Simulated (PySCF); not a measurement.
# ethylene glycol (C2H6O2): electronic excitations at several levels of theory, part 2 of 2

PySCF 2.14.0. Atoms count from 0. The steps go on from the part before.

### 9 TDDFT and polarisability: PBE0/def2-TZVPD

What the job is given:

```
{"job": {"kind": "uv", "xc": "PBE0", "basis": "def2-TZVPD"}, "charge": 0, "multiplicity": 1}
O      1.253455    -0.640653     0.421201
C      0.558041     0.467194    -0.103712
C     -0.826737    -0.029870    -0.453792
O     -1.453672    -0.580559     0.665927
H      2.043778    -0.331569     0.871908
H      0.470227     1.276886     0.645800
H      1.055230     0.882452    -1.002531
H     -1.443399     0.806028    -0.820832
H     -0.740392    -0.764086    -1.282144
H     -0.791870    -1.162576     1.062602
```

Level: TDDFT PBE0/def2-TZVPD, vertical, gas phase, core orbitals frozen in the response.

What it wrote:

```text
coarse grid: 8064 points
cycle   1  E = -229.9853403127  dE =  4.356e-01  |g| = 8.067e-01  |ddm| = 2.436e+00
cycle   2  E = -229.8274738069  dE =  1.579e-01  |g| = 1.241e+00  |ddm| = 1.413e+00
cycle   3  E = -230.1008060375  dE = -2.733e-01  |g| = 6.340e-02  |ddm| = 7.990e-01
cycle   4  E = -230.1014949331  dE = -6.889e-04  |g| = 2.291e-02  |ddm| = 7.576e-02
cycle   5  E = -230.1016066926  dE = -1.118e-04  |g| = 7.921e-03  |ddm| = 2.359e-02
cycle   6  E = -230.1016202275  dE = -1.353e-05  |g| = 1.022e-03  |ddm| = 9.648e-03
cycle   7  E = -230.1016203705  dE = -1.430e-07  |g| = 6.452e-04  |ddm| = 1.589e-03
final grid: 77064 points
cycle   8  E = -230.0964620969  dE = -5.009e-05  |g| = 9.244e-03  |ddm| = 1.440e-01
cycle   9  E = -230.0964468064  dE =  1.529e-05  |g| = 1.305e-02  |ddm| = 1.364e-02
cycle  10  E = -230.0964773439  dE = -3.054e-05  |g| = 9.098e-04  |ddm| = 7.418e-03
cycle  11  E = -230.0964774916  dE = -1.477e-07  |g| = 2.697e-04  |ddm| = 8.968e-04
cycle  12  E = -230.0964775078  dE = -1.612e-08  |g| = 3.021e-05  |ddm| = 2.839e-04
cycle  13  E = -230.0964775079  dE = -1.743e-10  |g| = 6.306e-06  |ddm| = 5.516e-05
converged SCF energy = -230.0964775079

Static polarisability (au): isotropic 37.878, principal 34.958 38.639 40.038

Singlet excitations
state   eV       nm        f      main configurations
  1   6.7061    184.9   0.01101   H->L 0.93
  2   6.8870    180.0   0.00266   H-1->L 0.95
  3   7.4655    166.1   0.01704   H->L+1 0.97
  4   7.5382    164.5   0.00314   H->L+2 0.92
  5   7.9807    155.4   0.01635   H-1->L+1 0.77, H->L+3 0.17
  6   8.0247    154.5   0.08594   H->L+3 0.80, H-1->L+1 0.16
  7   8.2371    150.5   0.00835   H-1->L+2 0.89
  8   8.3687    148.2   0.00810   H-2->L 0.86
  9   8.5340    145.3   0.03405   H-1->L+3 0.91
 10   8.5654    144.8   0.01604   H->L+4 0.94

Triplet excitations (Tamm-Dancoff, eV): 6.5313 6.6078 7.2989 7.3573
```

It took 20 s on 1 thread of Intel Xeon Platinum 8375C at 2.90GHz, shared host; peak memory 0.81 GiB.

In short: HOMO -7.78 eV, LUMO 0.00 eV; lowest singlet 6.71 eV.

### 10 TDDFT and polarisability: PBE0/6-31+G*

Settings changed since step 9:

```diff
@@ -1,2 +1,2 @@
-{"job": {"kind": "uv", "xc": "PBE0", "basis": "def2-TZVPD"}, "charge": 0, "multiplicity": 1}
+{"job": {"kind": "uv", "xc": "PBE0", "basis": "6-31+G*"}, "charge": 0, "multiplicity": 1}
 O      1.253455    -0.640653     0.421201
```

Method: TDDFT PBE0/6-31+G*, vertical, gas phase, core orbitals frozen in the response.

What it wrote:

```text
coarse grid: 8064 points
cycle   1  E = -229.9267366719  dE =  4.474e-01  |g| = 7.360e-01  |ddm| = 2.689e+00
cycle   2  E = -229.8007022380  dE =  1.260e-01  |g| = 1.103e+00  |ddm| = 2.082e+00
cycle   3  E = -230.0318905741  dE = -2.312e-01  |g| = 5.657e-02  |ddm| = 1.396e+00
cycle   4  E = -230.0324820919  dE = -5.915e-04  |g| = 1.939e-02  |ddm| = 8.041e-02
cycle   5  E = -230.0325664274  dE = -8.434e-05  |g| = 6.763e-03  |ddm| = 2.523e-02
cycle   6  E = -230.0325767058  dE = -1.028e-05  |g| = 1.087e-03  |ddm| = 7.661e-03
cycle   7  E = -230.0325768953  dE = -1.896e-07  |g| = 4.713e-04  |ddm| = 1.667e-03
final grid: 77064 points
cycle   8  E = -229.9959529534  dE = -1.377e-05  |g| = 8.405e-03  |ddm| = 2.323e-02
cycle   9  E = -229.9959404486  dE =  1.250e-05  |g| = 1.170e-02  |ddm| = 1.559e-02
cycle  10  E = -229.9959676093  dE = -2.716e-05  |g| = 8.289e-04  |ddm| = 9.240e-03
cycle  11  E = -229.9959677604  dE = -1.511e-07  |g| = 9.583e-05  |ddm| = 8.707e-04
cycle  12  E = -229.9959677624  dE = -2.020e-09  |g| = 1.544e-05  |ddm| = 1.272e-04
cycle  13  E = -229.9959677625  dE = -5.480e-11  |g| = 2.734e-06  |ddm| = 2.788e-05
converged SCF energy = -229.9959677625

Static polarisability (au): isotropic 33.734, principal 31.472 34.324 35.405

Singlet excitations
state   eV       nm        f      main configurations
  1   6.7339    184.1   0.01565   H->L 0.92
  2   6.9299    178.9   0.00263   H-1->L 0.96
  3   7.4446    166.5   0.01154   H->L+1 0.95
  4   7.5777    163.6   0.01123   H->L+2 0.88
  5   7.9812    155.3   0.02662   H->L+3 0.77, H-1->L+1 0.16
  6   8.0294    154.4   0.06823   H-1->L+1 0.80, H->L+3 0.15
  7   8.3709    148.1   0.01669   H-1->L+2 0.89
  8   8.4340    147.0   0.00768   H-2->L 0.86
  9   8.5467    145.1   0.01520   H->L+4 0.93
 10   8.6149    143.9   0.01725   H-1->L+3 0.88

Triplet excitations (Tamm-Dancoff, eV): 6.5515 6.6433 7.2918 7.4036
```

Wall time 8 s (1 thread of Intel Xeon Platinum 8375C at 2.90GHz, shared host); peak memory 0.44 GiB.

This run: HOMO -7.72 eV, LUMO 0.08 eV; lowest singlet 6.73 eV.

### 11 Run by run: electronic excitations

Excitations and ground-state properties, with basis size and wall time:

```
              run  lowest singlet (eV)  brightest (eV)      f  gap (eV)  α (Å³)  μ (D)  functions   time
wB97X-D/def2-SVPD                 7.43            9.12  0.093     11.77    5.45   2.68        134   69 s
LC-wPBE/def2-SVPD                 7.59            9.47  0.099     12.72    5.34   2.74        134   67 s
      PBE0/6-31G*                 8.05           10.71  0.041      9.42    4.33   2.64         68  4.1 s
    PBE0/def2-SVP                 7.65            9.27  0.053      8.91    4.43   2.59         86  5.3 s
   PBE0/def2-TZVP                 7.28            9.34  0.093      8.49    5.12   2.58        160   16 s
 PBE0/aug-cc-pVDZ                 6.49            7.49  0.038      7.48    5.61   2.55        146   13 s
  PBE0/def2-TZVPD                 6.71            8.02  0.086      7.78    5.61   2.55        208   20 s
     PBE0/6-31+G*                 6.73            8.03  0.068      7.81    5.00   2.84         84    8 s
```

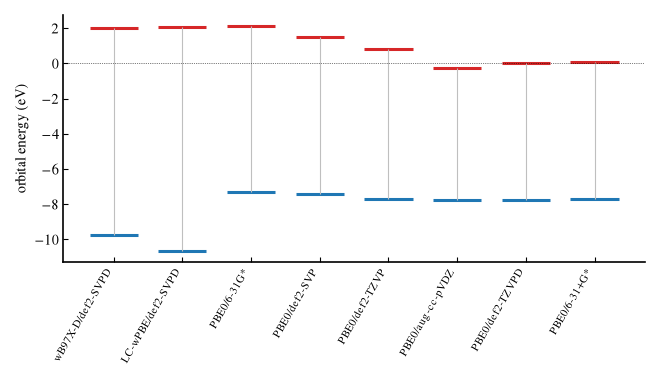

HOMO (blue) and LUMO (red) run by run.

Measured dipole: 2.31 D (unstated (gas or solution; conformer average); Muller, Mokrushina, Arlt, J. Chem. Eng. Data 57 (2012) 1231, supporting information).

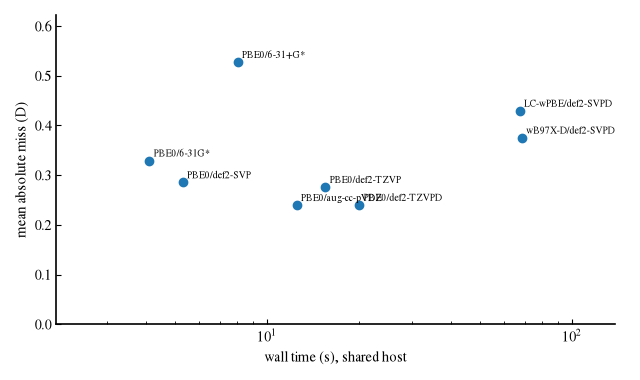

Cost against miss for the measured dipole.

Measured polarisability: 5.71 Å³ (gas; NIST CCCBDB Release 22 (SRD 101), experimental polarizabilities).

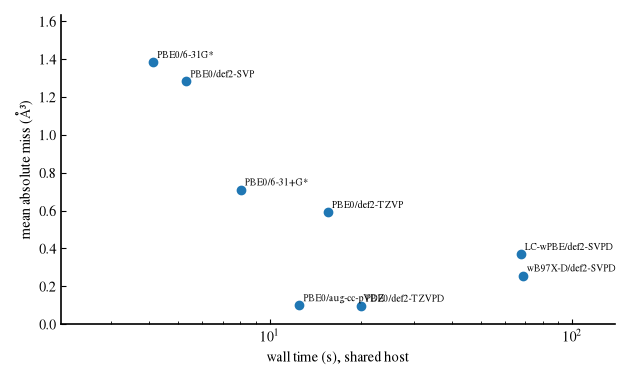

Cost against miss for the measured polarisability.

### 12 Summary of results

This closing draws on all 2 parts.

| quantity | value |
| --- | --- |
| point group | C1 |
| rotational constants (main isotopes) | 15.30, 5.88, 4.77 GHz |
| lowest singlet (wB97X-D/def2-SVPD) | 7.43 eV (167 nm), f = 0.003 |
| brightest single state of those computed | state 6, 9.12 eV, f = 0.093 |
| lowest triplet | 7.17 eV |
| vertical ionisation energy (ΔSCF) | 10.47 eV |
| range of the lowest singlet | 6.49 to 8.05 eV |

What this shows: Single values in the summary come from the first run of each kind that ended normally (wB97X-D/def2-SVPD), which need not be the best level. The lowest singlet, at 7.43 eV, is HOMO−1→LUMO 0.90 and is weak; of the 10 states computed, the strongest absorption comes from state 6 at 9.12 eV. The lowest triplet lies 0.26 eV below the lowest singlet (triplets in Tamm-Dancoff, singlets in full TDDFT). The orbital energy would give 9.77 eV for ionisation, ΔSCF gives 10.47 eV. The dipole moment, 2.68 D, compares with 2.31 D measured. The polarisability is 4 % below the measured 5.71 Å³. The lowest singlet runs from 6.49 eV (PBE0/aug-cc-pVDZ) to 8.05 eV (PBE0/6-31G*), while the orbital gap spans 7.48 to 12.72 eV. The lowest state need not be the same one in every run. The runs solved for a few states only, so the brightest column depends on that window. For the measured dipole, PBE0/aug-cc-pVDZ misses least (0.24 D, 13 s) and PBE0/6-31+G* most (0.53 D, 8 s); the quickest, PBE0/6-31G*, misses by 0.33 D in 4.1 s. For the measured polarisability, PBE0/def2-TZVPD misses least (0.10 Å³, 20 s) and PBE0/6-31G* most (1.38 Å³, 4.1 s). One molecule ranks no method: errors cancel, and vibration and temperature are missing from all runs.
